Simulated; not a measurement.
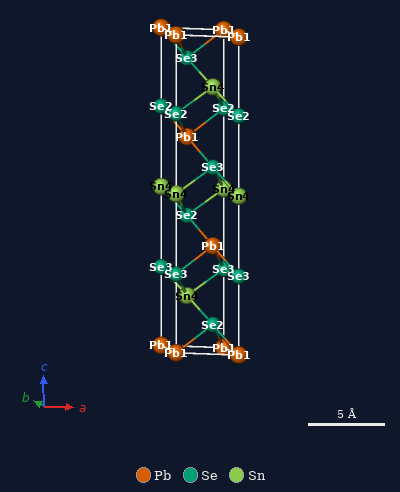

Fig. 1: The structure (ball-and-stick view of the cell 3 times as large as that of the calculation, set on its symmetry axes, seen slightly off an axis; atoms are numbered from 1 in the order of the input).

# SnPbSe₂: single-point calculation

- system: SnPbSe₂ (4 atoms in the cell)
- method: DFT r2SCAN, scalar-relativistic, plane waves, PAW, no spin polarisation

The structure derives from a Materials Project entry. It belongs to a series of runs on one base structure; here: states of the whole zone by energy, transport at constant relaxation time. Figures and captions count atoms from 1; the log counts them from 0 in places.

Output
```
basis.fft_grid_basis auto: the FFT boxes are laid along the combinations [[1, 0, -1], [0, 1, -1], [0, 0, 1]] of the cell's own vectors, 4.315, 4.315 and 7.472 Å long. The dense box has 32×32×60 points. Along the cell's own vectors, as sized, it would have 60×60×60, 3.52 times as many. Of the 12 symmetry operations that the crystal satisfies within crystal.symmetry.tolerance (time reversal apart; of a slab, those that keep its plane) the dense box along the cell's own vectors carries 12, and the one as laid loses 8 of those. basis.fft_grid_basis: typed keeps the cell's own vectors: state it where this run's energies or levels are differenced outside the engine with another run's, or held beside a run that keeps those vectors.
Engine: dft, aarch64-unknown-linux-gnu
Pseudopotentials: kind: paw
Pseudopotential: Pb, paw, valence charge 14, recommended cutoff 500 eV (meta_gga), Pb.paw
Pseudopotential: Se, paw, valence charge 16, recommended cutoff 500 eV (meta_gga), Se.paw
Pseudopotential: Sn, paw, valence charge 14, recommended cutoff 500 eV (meta_gga), Sn.paw
Functional definition: r2SCAN
  parameter k0 = 0.174
  parameter k1 = 0.065
  parameter a1 = 4.9479
  exchange = r2scan_x(k0 = k0, k1 = k1, a1 = a1)
  correlation = r2scan_c
Crystal: 4 atoms, lattice volume = 113.574 Å³
Basis set: ecut = 500 eV, 2917 PW (Γ), FFT grids on a1−a3, a2−a3, a3, exchange–correlation on 128×128×240 points (64 copies of the dense FFT grid, shifted against one another)
Bands: 36, of which v1, the nominal top of the filled ones, is band 30 counted from 1 (29 counted from 0)
Symmetry: 12 space group operations
Space group: R-3m (ITA 166), of the structure as read, at distance tolerance 4.8e-5 Å
k-points: 116 of 1000
Non-local potential: Pb, projectors of the file, l = 0: 2, l = 1: 2, l = 2: 2, l = 3: 2
Non-local potential: Se, projectors of the file, l = 0: 2, l = 1: 2, l = 2: 3, l = 3: 1
Non-local potential: Sn, projectors of the file, l = 0: 2, l = 1: 2, l = 2: 2, l = 3: 2
PAW form: soft (Blöchl's): semilocal exchange-correlation on the pseudo side does not see the compensation charge
PAW frozen core: Pb, regenerated for the run's functional (the file was generated under x = pbe(κ = 0.804, μ = 0.2195149727645171), c = pbe(β = 0.06672455060314922))
PAW frozen core: Se, regenerated for the run's functional (the file was generated under x = pbe(κ = 0.804, μ = 0.2195149727645171), c = pbe(β = 0.06672455060314922))
PAW frozen core: Sn, regenerated for the run's functional (the file was generated under x = pbe(κ = 0.804, μ = 0.2195149727645171), c = pbe(β = 0.06672455060314922))
PAW one-centre angular grid: Pb, 590 points (default); XC on 160 Gauss nodes
PAW one-centre angular grid: Se, 590 points (default); XC on 160 Gauss nodes
PAW one-centre angular grid: Sn, 590 points (default); XC on 249 of its mesh's 2787 points in the sphere
Initial density: superposition of atomic densities (neutral atoms: chi_scale 0, normalization atom), corrected by the library's trained network
Initial wavefunctions: pseudopotential atomic-orbital guess
Functional: x = r2scan, c = r2scan; τ floored in thin density (d = 2e-4 eV/Å³)
SCF iter   1: F=—  HF=-28917.892383 eV  |F-HF|=—  |Δ(HF+E_count)|=         —  Δρ=5.52e-3  dr2=4.29e-2  dr2_τ=5.68e-3  ethr=1.77e-3  ⟨swp⟩=8.2  Hψ=18104  notcnv=0
preconditioner: auto → Resta (q_TF=auto, 2.453 Å⁻¹)  ε∞=3.1  [insulator: Δε(μ)=0.104 eV  Ē_g=13.160 eV  σ=0.050 eV  W_gap=0.86  n_scr=28 (ndim 8)  ℏωp=19.1 eV  f_vac=0.020  D(μ)=0.05/eV (n_scr^D=0)  ε∞_Penn≈3.1]
SCF iter   2: F=—  HF=-28917.896433 eV  |F-HF|=—  |Δ(HF+E_count)|=   4.05e-3  Δρ=2.33e-3  dr2=7.30e-3  dr2_τ=3.01e-4  ethr=7.15e-5  ⟨swp⟩=3.0  Hψ=9111  notcnv=0  defer=169
SCF iter   3: F=—  HF=-28917.896041 eV  |F-HF|=—  |Δ(HF+E_count)|=   3.91e-4  Δρ=7.56e-4  dr2=7.21e-4  dr2_τ=1.60e-5  ethr=1.22e-5  ⟨swp⟩=2.0  Hψ=5628  notcnv=0  defer=169
SCF iter   4: F=—  HF=-28917.896191 eV  |F-HF|=—  |Δ(HF+E_count)|=   1.50e-4  Δρ=2.64e-4  dr2=5.15e-5  dr2_τ=1.97e-6  ethr=1.20e-6  ⟨swp⟩=2.0  Hψ=5112  notcnv=0  defer=169
SCF iter   5: F=—  HF=-28917.896221 eV  |F-HF|=—  |Δ(HF+E_count)|=   3.07e-5  Δρ=6.07e-5  dr2=4.20e-6  dr2_τ=1.56e-7  ethr=8.58e-8  ⟨swp⟩=3.0  Hψ=7512  notcnv=0  defer=169
SCF iter   6: F=—  HF=-28917.896223 eV  |F-HF|=—  |Δ(HF+E_count)|=   1.23e-6  Δρ=1.36e-5  dr2=1.75e-7  dr2_τ=5.87e-9  ethr=7.00e-9  ⟨swp⟩=2.1  Hψ=5338  notcnv=0  defer=169
SCF iter   7: F=-28917.896223 eV  HF=-28917.896223 eV  |F-HF|=4.82e-9  |Δ(HF+E_count)|=   1.37e-7  Δρ=3.72e-6  dr2=1.61e-8  dr2_τ=4.95e-10  ethr=1.67e-10  ⟨swp⟩=9.4  Hψ=17602  notcnv=0
SCF 1 converged in 7 iterations: F = -28917.896223 eV  dr2 = 1.61e-8
  greatest PAW one-centre occupation: 1.000 electrons in one spin orbital (limit 2), on the Se atom at site 2 (counted from 0), in its partial waves of l = 2
```

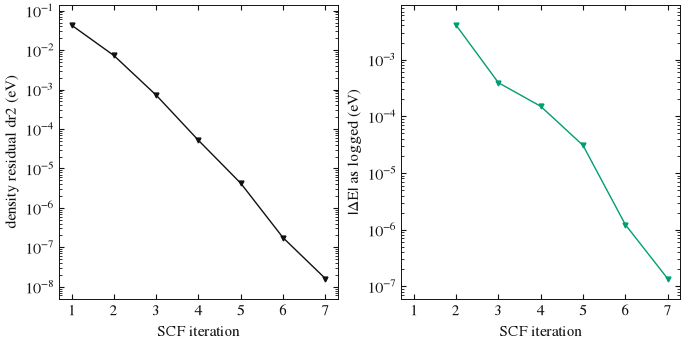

Fig. 2: Convergence of the self-consistent field: density residual dr2 and size of the energy change against the SCF iteration. The residual falls at every step.

```
NSCF: frozen V_eff on 8 k-points
SCF converged after 7 iterations
Free energy (F): -28917.896223 eV
Harris-Foulkes:  -28917.896223 eV  (|F-HF|=4.82e-9)
Internal energy: -28917.896141 eV  (E = F + TS)
E sigma→0 (E₀):  -28917.896182 eV
Entropy (-TS):   -0.000082 eV (-0.021 meV/atom)
Fermi energy:    9.075354 eV
--- Per-component energies (eV) ---
  E_band       = -956.144801
  E_kinetic    = 708.347641
  E_local      = -6913.050638  (includes V_loc(G=0)·N_el)
  E_nonlocal   = -873.492188
  E_hartree    = 3419.592269
  E_xc         = -781.388325
  E_vxc        = -462.567352  (∫ρ·V_xc dr)
  E_paw        = -18435.980052  (= ΣΔE_a)
  E_vpaw       = -281.996165  (= ΣTr[D̂ρ^β])
  E_aug_tail   = -0.000385  (compensation charges beyond the density's cutoff)
  E_vtau       = 27.432181  (kinetic-family band-sum trace: ∫τ·v_τ [+ j·A + Jᵃ·Aᵃ] dr)
  E_ewald      = -6040.095745
  E_core_change = -1.828718  (= ΣΔE_core)
  E_smearing   = -0.000082  (= −TS)
  E_closure    = 0.000000  (closes the sum)
  Σ components = -28917.896223   (vs F -28917.896223, Δ=0.00e0)
--- Forces (eV/Å), atoms counted from 1 ---
  atom   1  Pb    -0.00000000     0.00000000     0.00000000
  atom   2  Se    -0.00000000     0.00000000     0.01191120
  atom   3  Se     0.00000000    -0.00000000    -0.01191120
  atom   4  Sn    -0.00000000     0.00000000    -0.00000000
  max |Σ_I F_I| component: 3.37e-29 eV/Å
--- Stress (GPa, compression-positive) ---
       -0.009364       0.000000       0.000000
        0.000000      -0.009364       0.000000
        0.000000       0.000000       0.026672
  P = ⅓ Tr σ = 0.0026 GPa (0.026 kbar)
--- Band table (eV; the first three rows and the last of 116) ---
  k-point 0: bands = ["-39.5363", "-39.5363", "-39.5363", "-39.5363", "-39.5332", "-39.5332", "-39.5331", "-39.5331", "-39.5328", "-39.5327", "-13.5434", "-13.5422", "-13.5422", "-13.5364", "-13.5364", "-8.9527", "-8.9527", "-8.9399", "-8.9252", "-8.9252", "-5.4959", "-4.4892", "-0.0605", "3.1137", "6.5328", "6.5328", "6.5442", "6.8656", "6.8656", "9.0037", "9.1223", "10.3583", "10.3583", "13.4660", "13.4753", "13.4753"]
  k-point 1: bands = ["-39.5363", "-39.5363", "-39.5363", "-39.5363", "-39.5332", "-39.5332", "-39.5331", "-39.5331", "-39.5327", "-39.5327", "-13.5435", "-13.5424", "-13.5413", "-13.5369", "-13.5363", "-8.9568", "-8.9494", "-8.9378", "-8.9285", "-8.9255", "-5.4275", "-4.4510", "0.0163", "2.8214", "6.1573", "6.4542", "6.5077", "6.7218", "6.9111", "8.3024", "9.6787", "10.6062", "11.4586", "12.4695", "13.2365", "13.2788"]
  k-point 2: bands = ["-39.5363", "-39.5363", "-39.5363", "-39.5363", "-39.5332", "-39.5332", "-39.5332", "-39.5331", "-39.5327", "-39.5327", "-13.5466", "-13.5410", "-13.5397", "-13.5376", "-13.5351", "-8.9701", "-8.9417", "-8.9364", "-8.9302", "-8.9253", "-5.2304", "-4.3543", "0.1990", "2.2512", "5.0112", "6.2470", "6.3679", "6.4224", "7.2851", "7.9034", "10.6021", "10.9358", "11.1802", "12.8294", "12.9484", "13.0042"]
  k-point 115: bands = ["-39.5363", "-39.5363", "-39.5363", "-39.5363", "-39.5332", "-39.5332", "-39.5332", "-39.5332", "-39.5327", "-39.5327", "-13.5433", "-13.5422", "-13.5422", "-13.5364", "-13.5364", "-8.9528", "-8.9528", "-8.9396", "-8.9252", "-8.9252", "-5.0780", "-5.0553", "0.7647", "2.0626", "6.6466", "6.6466", "6.6770", "6.6770", "7.5978", "7.8006", "10.8042", "11.3840", "11.4817", "11.4817", "11.7044", "11.7044"]
```

This output came from the following input.

Input
```yaml
crystal:
  lattice:
    - [2.1573117076, 1.2455244952, 7.0447185195]
    - [-2.1573117076, 1.2455244952, 7.0447185195]
    - [0.0, -2.4910489902, 7.0447185195]
  atoms:
    - { symbol: Pb, position: [0.0, 0.0, 0.0] }
    - { symbol: Se, position: [0.7525598, 0.7525598, 0.7525598] }
    - { symbol: Se, position: [0.2474402, 0.2474402, 0.2474402] }
    - { symbol: Sn, position: [0.5, 0.5, 0.5] }
basis:
  ecutwfc: 500
  ecutrho_ratio: 4
kpoints:
  mp_grid: { grid: [10, 10, 10] }
hamiltonian:
  xc: r2scan
scf:
  occupations: { method: gaussian, width: 0.05 }
output:
  forces: true
  stress: true
  eigenvalues: true
  states_by_energy: { minimum_broadening: 0.05 }
```

Launched with:
```bash
dft run input.yaml --threads 4 --pin off --max-ram 8192MiB --backend cpu --events-out ev --progress --plain --runs-dir out
```

Summary

| quantity | value |
| --- | --- |
| outcome | converged |
| space group (tolerance 0.01 Å) | R-3m (166) |
| electrons treated | 60 |
| free energy | −28917.8962 eV |
| Fermi energy | 9.075 eV |
| gap on the k-point mesh | 0.09 eV |
| pressure | 0.00 GPa |
| largest force (length of the vector) | 0.012 eV/Å |
| hardware | 4 threads of Arm Neoverse V1, 24 GiB of memory available, shared host |
| wall time | 26 min (CPU time 1.6 h) |
| peak memory | 2.8 GiB |

Remarks

Spin–orbit coupling is left out, which matters for Pb.
